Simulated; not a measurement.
# Collinear magnetic orders of GdB6

A self-consistent run ends on one state, which hangs on the start. Several orders of GdB6 are therefore started and their energies compared.

Method: PBEsol with U = 6 eV on Gd f; plane-wave spin-polarised DFT, collinear, default PAW files, self-consistent single point.

### 1. The structure

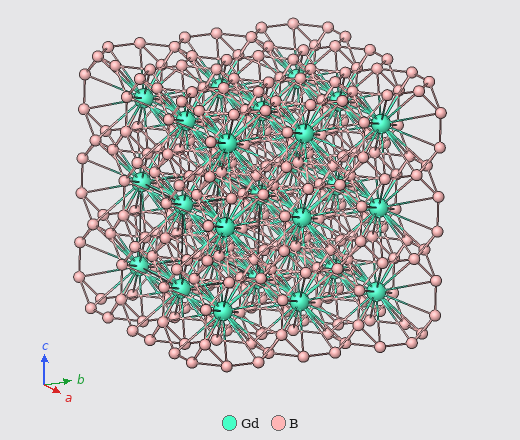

Start, viewed slightly off an axis; gadolinium teal, boron pink. 2×2×2 cells are drawn. Some periodic images of atoms are drawn too.

### 2. Start 1: ferro +

A self-consistent run from these starting moments shows which magnetic state they lead to.

All moments start parallel, the simplest order.

input.yaml

```yaml
crystal:
  lattice:
    - [4.112, 0.0, 0.0]
    - [0.0, 4.112, 0.0]
    - [0.0, 0.0, 4.112]
  atoms:
    - { symbol: Gd, position: [0.0, 0.0, 0.0], spin: 7.0 }
    - { symbol: B, position: [0.207, 0.5, 0.5] }
    - { symbol: B, position: [0.5, 0.207, 0.5] }
    - { symbol: B, position: [0.793, 0.5, 0.5] }
    - { symbol: B, position: [0.5, 0.793, 0.5] }
    - { symbol: B, position: [0.5, 0.5, 0.207] }
    - { symbol: B, position: [0.5, 0.5, 0.793] }
magnetization:
  spin_polarized: true
kpoints:
  mp_grid: { grid: [10, 10, 10] }
hamiltonian:
  xc: pbesol
  hubbard: { sites: [{ species: Gd, l: f, u_eff: 6.0 }] }
scf:
  occupations: { method: fermi_dirac, width: 0.05 }
  lower_state_search: "off"
checkpoint:
  write: ground.run
  compress: false
  write_wavefunctions: false
  write_every: 100000
```

Started as:

```console
$ dft run input.yaml --threads 8 --pin off --max-ram 15360MiB --backend cpu --events-out ev --progress --plain --runs-dir out
```

Numbers of over 12 decimals in the logs are rounded to 6 here.

The program printed:

```text
Gd: projections on atomic orbitals take those of the free atom [Kr 4d10] 4f7 5s2 5p6 5d1 6s2, of charge +0.00 (hamiltonian.pseudopotentials.projection_atoms); the dataset's partial waves leave at most 2.5e-4 of an orbital's norm unspanned inside its sphere
B: projections on atomic orbitals take those of the free atom [He] 2s2 2p1, of charge +0.00 (hamiltonian.pseudopotentials.projection_atoms); the dataset's partial waves leave at most 3.0e-9 of an orbital's norm unspanned inside its sphere
Engine: dft, aarch64-unknown-linux-gnu
Pseudopotentials: kind: paw
Pseudopotential: Gd, paw, valence charge 18, recommended cutoff 420 eV (normal), Gd.paw
Pseudopotential: B, paw, valence charge 3, recommended cutoff 420 eV (normal), B.paw
Functional definition: PBEsol
  exchange = pbesol_x
  correlation = pbesol_c
Crystal: 7 atoms, lattice volume = 69.528 Å³
Basis set: ecut = 420 eV, 1357 PW (Γ)
Bands: 29, of which v1, the nominal top of the filled ones, is band 18 counted from 1 (17 counted from 0)
Symmetry: 48 space group operations
Space group: Pm-3m (ITA 221), of the structure as read, at distance tolerance 4.1e-5 Å
Magnetic group: BNS 221.92 (UNI 1594), of the structure as read, at distance tolerance 4.1e-5 Å
k-points: 56 of 1000
Non-local potential: Gd, projectors of the file, l = 0: 3, l = 1: 2, l = 2: 2, l = 3: 3
Non-local potential: B, projectors of the file, l = 0: 2, l = 1: 2, l = 2: 1
PAW form: soft (Blöchl's): semilocal exchange-correlation on the pseudo side does not see the compensation charge
PAW frozen core: Gd, regenerated for the run's functional, and the local potential with it (the file was generated under x = pbe(κ = 0.804, μ = 0.219515), c = pbe(β = 0.066725))
PAW frozen core: B, regenerated for the run's functional, and the local potential with it (the file was generated under x = pbe(κ = 0.804, μ = 0.219515), c = pbe(β = 0.066725))
PAW one-centre angular grid: Gd, 590 points (default); XC on 64 Gauss nodes
PAW one-centre angular grid: B, 110 points (default); XC on 64 Gauss nodes
Initial density: superposition of atomic densities (chi_scale 0.1, normalization cell, long waves kept (reshape's long-wave potential 0.00 eV rms))
Starting moments: Σ|m| = 7 μB on 1 of 7 sites
Initial wavefunctions: pseudopotential atomic-orbital guess
Functional: x = pbesol(κ = 0.804, μ = 0.123457), c = pbesol(β = 0.046)
SCF iter   1: F=—  HF=-10148.441404 eV  |F-HF|=—  |Δ(HF+E_count)|=         —  Δρ=2.10e-1 (↑1.68e-1 ↓2.10e-1)  dr2=1.46e1  dr2_m=2.16e1  M=7.212 μB ∫|m|=7.272 μB  β_m=1.00  ethr=3.10e-3  ⟨swp⟩=6.3  Hψ=15257  notcnv=0
preconditioner: auto → Kerker (q_TF=auto, 2.445 Å⁻¹)  [metal: Δε(μ)=0.033 eV  Ē_g=13.528 eV  σ=0.050 eV  W_gap=0.16  n_scr=18 (ndim 8)  ℏωp=26.0 eV  f_vac=0.000  D(μ)=0.72/eV (n_scr^D=0)]
spin=Collinear: Kerker preconditioning applied to the charge; magnetization (m = ρ↑ − ρ↓) channel mixes plain (no charge-response kernel on spin).
SCF iter   2: F=—  HF=-10142.866128 eV  |F-HF|=—  |Δ(HF+E_count)|=    5.58e0  Δρ=4.22e-2 (↑3.38e-2 ↓4.22e-2)  dr2=8.57e0  dr2_m=1.37e-1  M=7.095 μB ∫|m|=7.163 μB  β_m=1.00  ethr=3.10e-3  ⟨swp⟩=3.0  Hψ=7894  notcnv=0  defer=256
SCF iter   3: F=—  HF=-10143.131721 eV  |F-HF|=—  |Δ(HF+E_count)|=   2.66e-1  Δρ=1.03e-2 (↑8.96e-3 ↓1.03e-2)  dr2=1.79e-1  dr2_m=9.12e-4  M=7.028 μB ∫|m|=7.124 μB  β_m=0.30  ethr=3.10e-3  ⟨swp⟩=4.3  Hψ=8607  notcnv=0  defer=297
SCF iter   4: F=—  HF=-10144.928266 eV  |F-HF|=—  |Δ(HF+E_count)|=    1.80e0  Δρ=5.08e-3 (↑4.75e-3 ↓5.08e-3)  dr2=1.17e-1  dr2_m=2.92e-3  M=7.080 μB ∫|m|=7.161 μB  β_m=1.00  ethr=4.98e-4  ⟨swp⟩=3.8  Hψ=8503  notcnv=0  defer=239
SCF iter   5: F=—  HF=-10145.764249 eV  |F-HF|=—  |Δ(HF+E_count)|=   8.36e-1  Δρ=3.89e-3 (↑3.42e-3 ↓3.89e-3)  dr2=2.67e-2  dr2_m=6.40e-4  M=7.084 μB ∫|m|=7.167 μB  β_m=1.00  ethr=3.25e-4  ⟨swp⟩=3.5  Hψ=7182  notcnv=0  defer=234
SCF iter   6: F=—  HF=-10146.179320 eV  |F-HF|=—  |Δ(HF+E_count)|=   4.15e-1  Δρ=1.11e-3 (↑8.38e-4 ↓1.11e-3)  dr2=2.29e-3  dr2_m=2.61e-4  M=7.086 μB ∫|m|=7.166 μB  β_m=0.30  ethr=7.40e-5  ⟨swp⟩=2.5  Hψ=6280  notcnv=0  defer=233
Mixer restart at iter 6: flushing history
spin-set hold released at iteration 6 (site moments contracting): the magnetisation degrees of freedom join the quasi-Newton model from the next iteration; the mixer history was flushed
SCF iter   7: F=—  HF=-10146.372610 eV  |F-HF|=—  |Δ(HF+E_count)|=   1.93e-1  Δρ=1.24e-3 (↑6.47e-4 ↓1.24e-3)  dr2=1.42e-3  dr2_m=3.13e-4  M=7.087 μB ∫|m|=7.166 μB  β_m=0.65  ethr=6.36e-6  ⟨swp⟩=2.1  Hψ=5532  notcnv=0  defer=231
SCF iter   8: F=—  HF=-10146.567308 eV  |F-HF|=—  |Δ(HF+E_count)|=   1.95e-1  Δρ=1.38e-3 (↑1.38e-3 ↓2.80e-4)  dr2=1.52e-3  dr2_m=2.69e-4  M=7.094 μB ∫|m|=7.169 μB  β_m=0.58  ethr=3.96e-6  ⟨swp⟩=2.5  Hψ=6472  notcnv=0  defer=231
SCF iter   9: F=—  HF=-10146.566346 eV  |F-HF|=—  |Δ(HF+E_count)|=   9.62e-4  Δρ=3.78e-4 (↑3.78e-4 ↓2.45e-4)  dr2=8.64e-5  dr2_m=5.07e-5  M=7.094 μB ∫|m|=7.170 μB  β_m=0.79  ethr=3.96e-6  ⟨swp⟩=2.1  Hψ=5526  notcnv=0  defer=233
SCF iter  10: F=—  HF=-10146.566388 eV  |F-HF|=—  |Δ(HF+E_count)|=   4.14e-5  Δρ=1.38e-4 (↑1.38e-4 ↓8.09e-5)  dr2=2.49e-5  dr2_m=3.98e-6  M=7.095 μB ∫|m|=7.171 μB  β_m=0.89  ethr=2.40e-7  ⟨swp⟩=2.0  Hψ=4512  notcnv=0  defer=231
SCF iter  11: F=—  HF=-10146.566384 eV  |F-HF|=—  |Δ(HF+E_count)|=   4.04e-6  Δρ=1.67e-5 (↑1.56e-5 ↓1.67e-5)  dr2=9.59e-7  dr2_m=3.69e-8  M=7.095 μB ∫|m|=7.172 μB  β_m=0.95  ethr=6.91e-8  ⟨swp⟩=2.1  Hψ=3872  notcnv=0  defer=231
SCF iter  12: F=-10146.566384 eV  HF=-10146.566384 eV  |F-HF|=9.15e-9  |Δ(HF+E_count)|=   2.09e-7  Δρ=6.01e-6 (↑3.44e-6 ↓6.01e-6)  dr2=4.15e-8  dr2_m=4.77e-9  M=7.095 μB ∫|m|=7.172 μB  ethr=2.78e-10  ⟨swp⟩=1.3  Hψ=8650  notcnv=0
SCF 1 converged in 12 iterations: F = -10146.566384 eV  dr2 = 4.15e-8
  greatest PAW one-centre occupation: 0.998 electrons in one spin orbital (limit 2), on the Gd atom at site 0 (counted from 0), in its partial waves of l = 0
SCF converged after 12 iterations
Magnetization: 7.0953 μB (21.5477 up, 14.4523 down)
Absolute magnetization: 7.1721 μB (∫|ρ↑−ρ↓|, with the PAW one-centre terms)
Spin contamination: 0.0125 ħ² per cell (⟨S²⟩ above its minimum at these occupations)
Per-site moments (μB) at R_I (Å): [(7.039751, 1.249731), (-0.0036444, 0.702227), (-0.0036444, 0.702227), (-0.0036444, 0.702227), (-0.0036444, 0.702227), (-0.0036444, 0.702227), (-0.0036444, 0.702227)]
Free energy (F): -10146.566384 eV
Harris-Foulkes:  -10146.566384 eV  (|F-HF|=9.15e-9)
Internal energy: -10146.559946 eV  (E = F + TS)
E sigma→0 (E₀):  -10146.563165 eV
Entropy (-TS):   -0.006438 eV (-0.920 meV/atom)
Fermi energy:    12.694835 eV
--- Per-component energies (eV) ---
  E_band       = 17.680406
  E_kinetic    = 707.759356
  E_local      = -2227.269424  (includes V_loc(G=0)·N_el)
  E_nonlocal   = 358.668114
  E_hartree    = 903.053379
  E_xc         = -427.748398
  E_vxc        = -486.314366  (∫ρ·V_xc dr)
  E_hubbard    = 0.135107  (on-site DFT+U / exact-exchange correction)
  E_vhub       = -20.845421  (the Hubbard potential's part of the band-sum identity)
  E_paw        = -6798.967180  (= ΣΔE_a)
  E_vpaw       = -120.423754  (= ΣTr[D̂ρ^β])
  E_aug_tail   = -0.000017  (compensation charges beyond the density's cutoff)
  E_ewald      = -2662.940319
  E_core_change = 0.749436  (= ΣΔE_core)
  E_smearing   = -0.006438  (= −TS)
  E_closure    = 0.000000  (closes the sum)
  Σ components = -10146.566384   (vs F -10146.566384, Δ=0.00e0)
Occupation matrices written to <dir>
```

The job ended after 4.6 s (8 threads of Arm Neoverse V1, shared host; peak memory 0.58 GiB; 24 s of CPU time).

In the SCF lines HF is the Harris–Foulkes energy and dr2 the Hartree energy of the density residual, in eV; the loop may stop once dr2 is under the threshold and the program's other checks hold. Hψ counts applications of the Hamiltonian.

Site moment by atom:

```csv
atom,site moment (μB)
Gd1,7.04
B2,0.00
B3,0.00
B4,0.00
B5,0.00
B6,0.00
B7,0.00
```

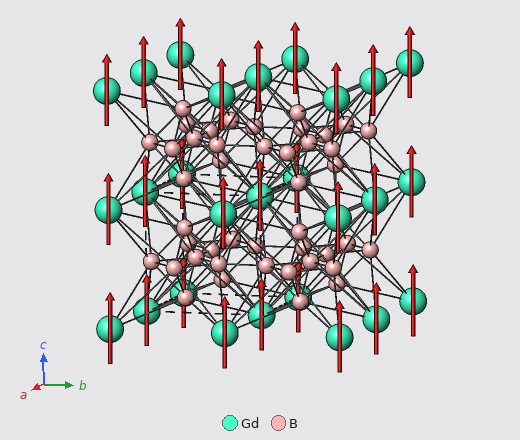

Site moment as arrows, the longest 7.04 μB. Up and down stand for the sign. Arrows give size and sign along the axis of quantisation, drawn up and down the page. 2×2×2 cells are drawn. Some periodic images of atoms are drawn too.

The run ends ferromagnetic, with moments up to 7.04 μB.

### 3. Order 2, typed as antiferro q=(0,1/2,1/2) +−

Wavevectors q are in fractions of the reciprocal vectors of the first cell as typed.

Now an order with opposed moments, at the same cutoff and smearing.

The cell is doubled to 14 atoms to hold this order.

input.yaml, the sections that differ from step 2:

```yaml
crystal:
  lattice:
    - [4.112, 0.0, 0.0]
    - [0.0, 8.224, 0.0]
    - [0.0, 4.112, 4.112]
  atoms:
    - { symbol: Gd, position: [0.0, 0.0, 0.0], spin: 7.0 }
    - { symbol: Gd, position: [0.0, 0.5, 0.0], spin: -7.0 }
    - { symbol: B, position: [0.207, 0.0, 0.5] }
    - { symbol: B, position: [0.207, 0.5, 0.5] }
    - { symbol: B, position: [0.5, 0.8535, 0.5] }
    - { symbol: B, position: [0.5, 0.3535, 0.5] }
    - { symbol: B, position: [0.793, 0.0, 0.5] }
    - { symbol: B, position: [0.793, 0.5, 0.5] }
    - { symbol: B, position: [0.5, 0.1465, 0.5] }
    - { symbol: B, position: [0.5, 0.6465, 0.5] }
    - { symbol: B, position: [0.5, 0.1465, 0.207] }
    - { symbol: B, position: [0.5, 0.6465, 0.207] }
    - { symbol: B, position: [0.5, 0.8535, 0.793] }
    - { symbol: B, position: [0.5, 0.3535, 0.793] }
kpoints:
  mp_grid: { grid: [10, 5, 10] }
# magnetization, hamiltonian, scf, checkpoint: as in step 2
```

The program printed:

```text
[...]
Crystal: 14 atoms, lattice volume = 139.056 Å³
Basis set: ecut = 420 eV, 2713 PW (Γ)
Bands: 57, of which v1, the nominal top of the filled ones, is band 36 counted from 1 (35 counted from 0)
Symmetry: 16 space group operations
[...]
k-points: 72 of 500
[...]
Starting moments: Σ|m| = 14 μB on 2 of 14 sites
Starting magnetic order: antiferromagnet; a translation exchanges its spin sublattices: spin-degenerate at every k-point
[...]
SCF iter   1: F=—  HF=-20296.955303 eV  |F-HF|=—  |Δ(HF+E_count)|=         —  Δρ=1.90e-1 (↑1.90e-1 ↓1.90e-1)  dr2=2.92e1  dr2_m=4.32e1  M=0.000 μB ∫|m|=14.412 μB  β_m=1.00  ethr=3.10e-3  ⟨swp⟩=6.1  Hψ=17946  notcnv=0  defer=144
[...]
SCF iter  12: F=-20293.152070 eV  HF=-20293.152070 eV  |F-HF|=9.08e-9  |Δ(HF+E_count)|=   4.72e-7  Δρ=5.07e-6 (↑5.07e-6 ↓5.07e-6)  dr2=8.50e-8  dr2_m=1.03e-8  M=0.000 μB ∫|m|=14.398 μB  ethr=1.39e-10  ⟨swp⟩=2.0  Hψ=11330  notcnv=0
SCF 1 converged in 12 iterations: F = -20293.152070 eV  dr2 = 8.50e-8
[...]
SCF converged after 12 iterations
Magnetization: 0.0000 μB (36.0000 up, 36.0000 down)
Absolute magnetization: 14.3997 μB (∫|ρ↑−ρ↓|, with the PAW one-centre terms)
[...]
Per-site moments (μB) at R_I (Å): [(7.058076, 1.249731), (-7.058076, 1.249731), (-6.555357270360677e-17, 0.702227), (3.9854784220793937e-17, 0.702227), (2.3276289112220407e-17, 0.702227), (-3.4127482686793273e-17, 0.702227), (-7.652949606726469e-17, 0.702227), (7.056689906437512e-17, 0.702227), (1.0271589105834464e-16, 0.702227), (-3.565029640488598e-17, 0.702227), (-2.0824991133885571e-16, 0.702227), (1.9009192977055936e-16, 0.702227), (-5.480358775952002e-17, 0.702227), (1.722797470248353e-16, 0.702227)]
Free energy (F): -20293.152070 eV
[...]
Internal energy: -20293.137269 eV  (E = F + TS)
E sigma→0 (E₀):  -20293.144669 eV
Entropy (-TS):   -0.014801 eV (-1.057 meV/atom)
Fermi energy:    12.660154 eV
[...]
Occupation matrices written to <dir>
```

Run time: 11 s. Hardware: 8 threads; peak memory 1.5 GiB; 79 s of CPU time.

Site moment by atom:

```csv
atom,site moment (μB)
Gd1,7.06
Gd2,-7.06
B3,0.00
B4,0.00
B5,0.00
B6,0.00
B7,0.00
B8,0.00
B9,0.00
B10,0.00
B11,0.00
B12,0.00
B13,0.00
B14,0.00
```

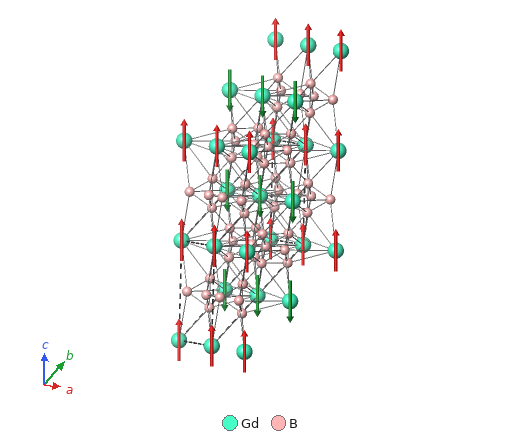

Site moment as arrows, the longest 7.06 μB. Up and down stand for the sign. Arrows give size and sign along the axis of quantisation, drawn up and down the page. The two directions have two colours. 2×1×2 cells are drawn. Some periodic images of atoms are drawn too.

The run ends antiferromagnetic, with moments up to 7.06 μB, 1.38 meV an atom below the first run in free energy.

(Continued in part 2 of 2.)

[Logs and program files are shortened in this print: banners, set-up blocks, solver, clock and traceback lines can be left out without a mark of their own.]

[Logs are printed without paths, hosts, clocks, repeated set-up lines and the standing remarks that a program may print on its own settings, such as how far it seeks lower states.]

[Hosts, paths, dates, database ids (printed as entryN), source tags and the programs' standing remarks are cut or masked in the printed files.]

[Where a cell is said to come from a database of computed structures, the database is the Materials Project.]
